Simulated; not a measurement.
# The substitutional impurity P_Mg in MgO (Fm-3m) at charge −1, part 2 of 2

Aim: the structure, spin and electronic states of P_Mg in MgO (Fm-3m) with charge −1. The model is a cell of 54 host atoms with 1 Mg taken out and 1 P put in.

Plane-wave PAW DFT, r2SCAN; relaxation and single points of a defect supercell at fixed charge in a uniform background.

So far: The starting structure; Relaxing the atoms, r2SCAN.

### 2. Relaxing the atoms, r2SCAN (continued)

Level of this step: plane-wave PAW DFT, r2SCAN; relaxation of all atoms of a defect supercell at fixed charge in a uniform background; PAW set soft_1.

Step by step:

| step | energy less that of the first step (eV) | largest force component (eV/Å) |
| --- | --- | --- |
| 1 | 0.0000 | 1.9106 |
| 2 | -1.3197 | 2.4881 |
| 3 | -2.7336 | 1.2506 |
| 4 | -3.0793 | 1.1724 |
| 5 | -3.3694 | 0.9888 |
| 6 | -3.4964 | 0.3682 |
| 7 | -3.5862 | 0.2645 |
| 8 | -3.6602 | 0.3803 |
| 9 | -3.6901 | 0.1674 |
| 10 | -3.6993 | 0.1035 |
| 11 | -3.7077 | 0.1138 |
| 12 | -3.7147 | 0.1565 |
| 13 | -3.7297 | 0.3735 |
| 14 | -3.5740 | 1.2446 |
| 15 | -3.7420 | 0.2759 |
| 16 | -3.7553 | 0.3318 |
| 17 | -3.6837 | 0.7814 |
| 18 | -3.7769 | 0.1512 |
| 19 | -3.7814 | 0.0626 |
| 20 | -3.7822 | 0.0200 |
| 21 | -3.7823 | 0.0072 |

Relaxation steps 14, 17 were tried and not accepted.

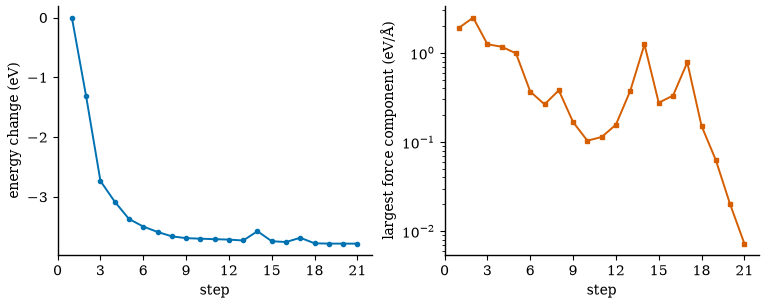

Energy and largest force along the relaxation.

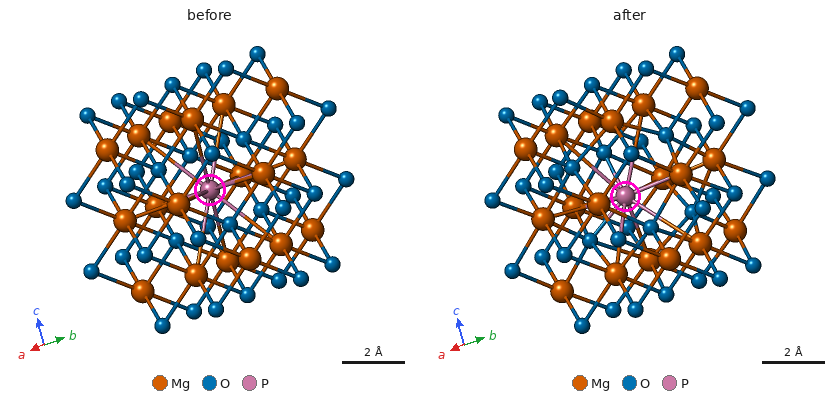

Before and after: the atoms that start within 5 Å of the centre. P51, which moves most, is ringed if it is among them.

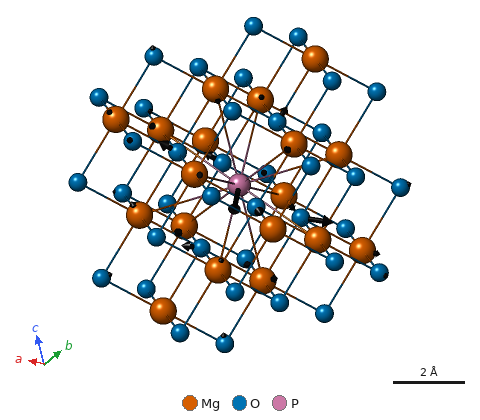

Displacements in the relaxation from the typed sites near the centre, exaggerated, the mean shift taken out; the longest in the cell stands for 0.69 Å.

The atoms that moved most (Å, from the sites as typed, ahead of the random displacement, the mean shift of all atoms taken out):

| atom | dx | dy | dz | length |
| --- | --- | --- | --- | --- |
| P51 | -0.435 | -0.299 | -0.442 | 0.689 |
| O32 | 0.156 | -0.323 | 0.159 | 0.392 |
| O46 | 0.008 | 0.246 | 0.008 | 0.247 |
| O28 | -0.003 | 0.195 | -0.071 | 0.208 |
| O44 | -0.069 | 0.187 | -0.005 | 0.199 |
| O34 | 0.168 | -0.008 | -0.008 | 0.168 |
| O50 | -0.008 | -0.008 | 0.168 | 0.168 |
| Mg45 | -0.094 | -0.018 | -0.095 | 0.135 |

The largest force component ends at 0.0072 eV/Å, within the tolerance of 0.02 eV/Å. The energy fell by 3.78 eV, counted from the randomly displaced start.

Neighbours of P51 at the end:

| atom | distance (Å) |
| --- | --- |
| O28 | 1.853 |
| O44 | 1.856 |
| O32 | 2.289 |
| Mg45 | 2.505 |
| Mg33 | 2.519 |
| Mg49 | 2.524 |
| O46 | 2.723 |
| O34 | 2.757 |
| O50 | 2.763 |

### 3. Single point on the relaxed structure

Defect states can disperse in a cell of this size, so the energy is taken again at a 2×2×2 shifted mesh, on the relaxed structure. This run also reports how far each state near the gap is spread.

The sampling is now a 2×2×2 shifted mesh.

qm1.point/input.yaml reads:

```yaml
crystal:
  checkpoint: "../qm1.relax.run"
  host: checkpoint
total_charge: -1
basis:
  ecutwfc: 500
  xc_grid: 2
hamiltonian:
  xc: r2scan
  pseudopotentials: { kind: paw, paw: { folder: soft_1 } }
kpoints:
  mp_grid: { grid: [2, 2, 2], shift: [0.5, 0.5, 0.5] }
scf:
  occupations: { method: fermi_dirac, width: 0.01 }
  max_iter: 80
output:
  forces: true
  eigenvalues: true
  charged_corrections:
    epsilon: 3.24
    static_epsilon: 10.37
    defect_position: [0.666667, 0.666667, 0.333333]
  eigenstates: { localisation: true }
  populations: true
  band_densities: [{ bands: [v1, v1] }, { bands: [c1, c1] }]
  write_density: true
  write_potential: true
  volumetric_format: npy
checkpoint:
  read: "../qm1.relax.run"
  write: "../qm1.point.run"
  compress: false
  write_wavefunctions: false
  write_every: 100000
```

Run with:

```console
dft run input.yaml --threads 4 --pin off --max-ram 7536MiB --backend cpu --events-out ev --progress --plain --runs-dir out
```

Numbers of over 12 decimals in the logs are rounded to 6 here.

The program printed:

```text
[...]
crystal.checkpoint: the structure is that of <dir>, a `relax` run, at its step 21: its result, under r2scan at a charge of -1 e; 54 atoms read, 0 with a starting moment; crystal.structure_sha256 for this input is
[...]
Crystal: 54 atoms, lattice volume = 502.776 Å³
Basis set: ecut = 500 eV, 12675 PW (Γ), exchange–correlation on 144×144×144 points (8 copies of the dense FFT grid, shifted against one another)
Bands: 268, of which v1, the nominal top of the filled ones, is band 214 counted from 1 (213 counted from 0)
Symmetry: 1 space group operations
[...]
k-points: 4 of 8 (time reversal used)
[...]
SCF iter   7: F=-66266.666060 eV  HF=-66266.666060 eV  |F-HF|=1.37e-8  |Δ(HF+E_count)|=   6.53e-8  Δρ=2.71e-6  dr2=2.57e-8  dr2_τ=3.39e-9  ethr=2.34e-11  ⟨swp⟩=12.5  Hψ=6988  notcnv=0
SCF 1 converged in 7 iterations: F = -66266.666060 eV  dr2 = 2.57e-8
[...]
SCF converged after 7 iterations
Free energy (F): -66266.666060 eV
[...]
Internal energy: -66266.666060 eV  (E = F + TS)
E sigma→0 (E₀):  -66266.666060 eV
Fermi energy:    12.626940 eV
[...]
--- Forces (eV/Å), atoms counted from 1 ---
  atom   1  Mg     0.00035162     0.00127666    -0.00368787
  atom   2  O      0.01267677     0.02533772    -0.05545141
  [... 12 atoms left out ...]
  atom  15  Mg     0.00841904     0.00403523     0.00373016
  [... 12 atoms left out ...]
  atom  28  O      0.09212911     0.02584891    -0.09968442
  [... 3 atoms left out ...]
  atom  32  O      0.01861034    -0.11783815     0.01603961
  [... 1 atom left out ...]
  atom  34  O      0.00513271     0.00953865     0.01097945
  [... 4 atoms left out ...]
  atom  39  Mg     0.00188032     0.00854689     0.00258643
  [... 4 atoms left out ...]
  atom  44  O     -0.10290367     0.03068954     0.09209718
  [... 1 atom left out ...]
  atom  46  O      0.00916155    -0.00040573     0.01066120
  [... 3 atoms left out ...]
  atom  50  O      0.01195922     0.00990357     0.00438704
  atom  51  P     -0.06258568    -0.03449995    -0.06501680
  [... 1 atom left out ...]
  atom  53  Mg     0.00234185     0.00408647     0.00746264
  [... 1 atom left out ...]
  max |Σ_I F_I| component: 1.71e-2 eV/Å
--- Charged-cell corrections in eV (Makov–Payne, q = -1.000 e, ε = 3.240 of the electrons, 10.370 with the ions) ---
[...]
E_corr1          = +0.807157  (monopole, q²α_M/2εL)
  F Makov-Payne    = n/a  (the rows are of the electrons' constant alone; dft place-levels tells what screens the charge)
[...]
--- Band table (eV) ---
[...]
[... further k-points left out ...]
--- Löwdin populations: 54 sites ---
  site symbol       q [e]
     0     Mg      8.4363
     1      O      7.4298
  [... 12 atoms left out ...]
    14     Mg      8.4369
  [... 12 atoms left out ...]
    27      O      7.1390
  [... 3 atoms left out ...]
    31      O      7.3556
  [... 1 atom left out ...]
    33      O      7.4161
  [... 4 atoms left out ...]
    38     Mg      8.4363
  [... 4 atoms left out ...]
    43      O      7.1396
  [... 1 atom left out ...]
    45      O      7.4192
  [... 3 atoms left out ...]
    49      O      7.4168
    50      P      4.9634
  [... 1 atom left out ...]
    52     Mg      8.4369
  [... 1 atom left out ...]
  spilling = 0.008829 (of n_electrons = 428.000000)
--- Band densities, each state counted as filled ---
  window                                       electrons  max residual (eV)  cut levels
  bands: [v1, v1]                               2.000000             3.1e-9           0
  bands: [c1, c1]                               2.000000             1.9e-4           0
```

Run time: 50 s. Hardware: 4 threads of Arm Neoverse V2, shared host; peak memory 3.3 GiB; 3.2 min of CPU time.

The column dr2 measures how far the density is from self-consistency, as an energy; F and HF (Harris–Foulkes) agree once it is small.

Under r2SCAN at a 2×2×2 shifted mesh the largest force component on this structure is 0.12 eV/Å, so it isn't at rest in these settings.

From eigenstates.tsv, first k-point; energies on the run's zero. The participation number counts the atoms that a state is spread over, of 54; bands count from 0.

| spin | band | energy (eV) | occupation | participation | largest share on | share |
| --- | --- | --- | --- | --- | --- | --- |
| both | 208 | 7.534 | 2.00 | 15.9 | O32 | 0.14 |
| both | 209 | 7.542 | 2.00 | 11.6 | O32 | 0.20 |
| both | 210 | 7.796 | 2.00 | 9.6 | O46 | 0.24 |
| both | 211 | 7.830 | 2.00 | 10.7 | O50 | 0.19 |
| both | 212 | 9.141 | 2.00 | 5.9 | P51 | 0.28 |
| both | 213 | 11.551 | 2.00 | 3.9 | P51 | 0.48 |
| both | 214 | 13.650 | 0.00 | 6.0 | P51 | 0.37 |
| both | 215 | 13.974 | 0.00 | 5.2 | P51 | 0.40 |
| both | 216 | 14.192 | 0.00 | 45.7 | P51 | 0.07 |
| both | 217 | 15.899 | 0.00 | 48.7 | O16 | 0.04 |
| both | 218 | 16.448 | 0.00 | 48.5 | O26 | 0.04 |

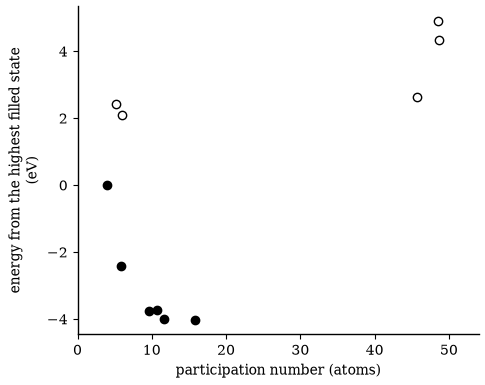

States next to the filling edge at the first k-point: energy against spread. Filled marks are occupied, open marks empty.

Under r2SCAN at the first k-point of a 2×2×2 shifted mesh, the highest filled state is spread over 4 of 54 atoms, and the lowest empty one, 2.10 eV above it, is spread over 6 of 54 atoms.

Löwdin populations of the atoms near the centre, and their excess over far atoms of the same element, which can also hold differences between inequivalent host sites (the log counts sites from 0):

| atom | distance from the centre (Å) | electrons | excess |
| --- | --- | --- | --- |
| P51 | 0.69 | 4.963 | - |
| O44 | 2.18 | 7.140 | -0.290 |
| O28 | 2.18 | 7.139 | -0.291 |
| O50 | 2.27 | 7.417 | -0.013 |
| O34 | 2.28 | 7.416 | -0.014 |
| O46 | 2.35 | 7.419 | -0.011 |
| O32 | 2.44 | 7.356 | -0.074 |
| Mg39 | 2.86 | 8.436 | -0.001 |

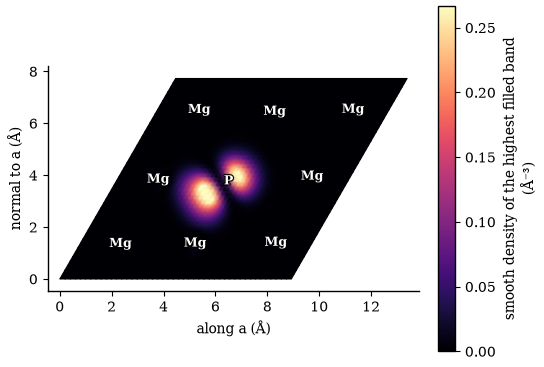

Smooth density of the highest filled band in the ac plane at fractional y = 0.667, through the centre, with atoms of Mg and P within 0.45 Å of it.

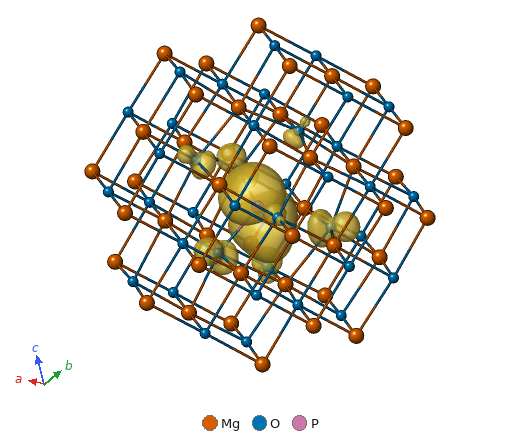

Surface of smooth density of the highest filled band = 0.041 Å⁻³, which holds about 70 % of the integral of its size. Atoms within 5.5 Å of the centre are drawn.

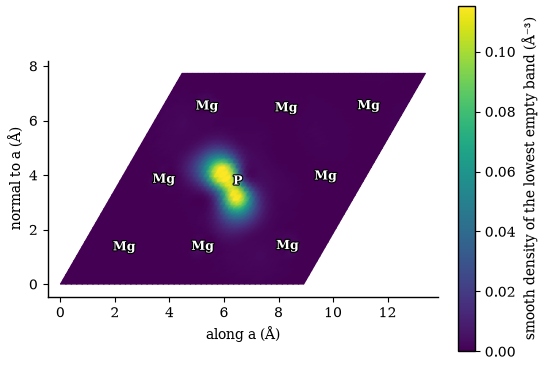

Smooth density of the lowest empty band in the ac plane at fractional y = 0.667, through the centre, with atoms of Mg and P within 0.45 Å of it.

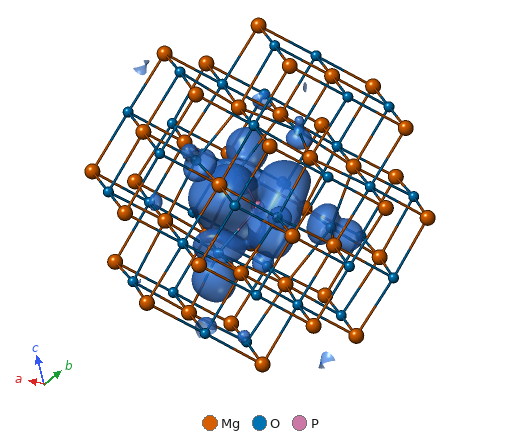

Surface of smooth density of the lowest empty band = 0.018 Å⁻³, which holds about 70 % of the integral of its size. Atoms within 5.5 Å of the centre are drawn.

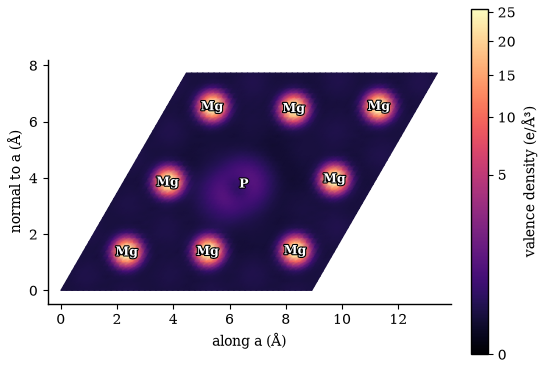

Valence density in the ac plane at fractional y = 0.667, through the centre, with atoms of Mg and P within 0.45 Å of it. It is the smooth field of the valence electrons, not physical close to the nuclei. The colour scale is stretched toward low values.

From the caveats of place-levels on the r2SCAN run of this state at a 2×2×2 shifted mesh, each cut to its opening words:

- charge −1: its alignment with the host at atomic sites is doubtful: the cell is too small to show whether the defect's potential has decayed: take a larger one

### 4. What came out

| Item | Value |
| --- | --- |
| charge | −1 |
| total moment | none, the run has no spin polarisation |
| energy gained in the first finished relaxation of this state as set up | 3.78 eV, from the randomly displaced start |
| largest displacement from the ideal sites | 0.69 Å |
| neighbours of P51 | O 1.85, O 1.86, O 2.29, Mg 2.50, Mg 2.52, Mg 2.52 Å |
| correction by place-levels, image charge and alignment (r2SCAN) | 0.19 eV |
| move of P51 off its site | 0.69 Å |
| highest filled state at the first k-point | spread over 4 of 54 atoms |
| lowest empty state at the first k-point | 2.10 eV above it, spread over 6 of 54 atoms |

At charge −1 the cell relaxes by 3.78 eV from its start (a figure that depends in part on that start) in its first finished relaxation; after the last one (r2SCAN) atoms stand up to 0.69 Å from the ideal sites; at the first k-point the highest filled state is spread over 4 of 54 atoms and the lowest empty one lies 2.10 eV above it. place-levels (r2SCAN) holds charge −1 at 0 μB, and puts (0/−1) at 4.92 eV above the valence top, with a gap of 5.68 eV. The energy fell by 3.782 eV from the randomly displaced start; against the sites as typed, P51 ends farthest off, by 0.69 Å, once the mean shift is taken out. P51 ends 0.69 Å from where it was put, so the defect's name tells the start alone. Against a neutral run at the same places, place-levels reads the difference in charge as narrow (0.75 Å where it is widest against the cell, wide from 1.26 Å); the carrier so read can be that of either run. What this leaves open: the images are only 8.9 Å apart; r2SCAN makes the gap too small and tends to spread out bound carriers; force components of up to 0.12 eV/Å remain in a run at the final settings.

[Logs are printed without paths, hosts, clocks, repeated set-up lines and the standing remarks that a program may print on its own settings, such as how far it seeks lower states.]

[Hosts, paths, dates, database ids (printed as entryN), source tags and the programs' standing remarks are cut or masked in the printed files.]

[A defect's name tells the site on which it was built; relaxed atoms can leave that site.]

[For some hosts the program warned that the k-mesh of the response run may be too coarse for force constants and the static dielectric constant; such warnings are not shown here.]
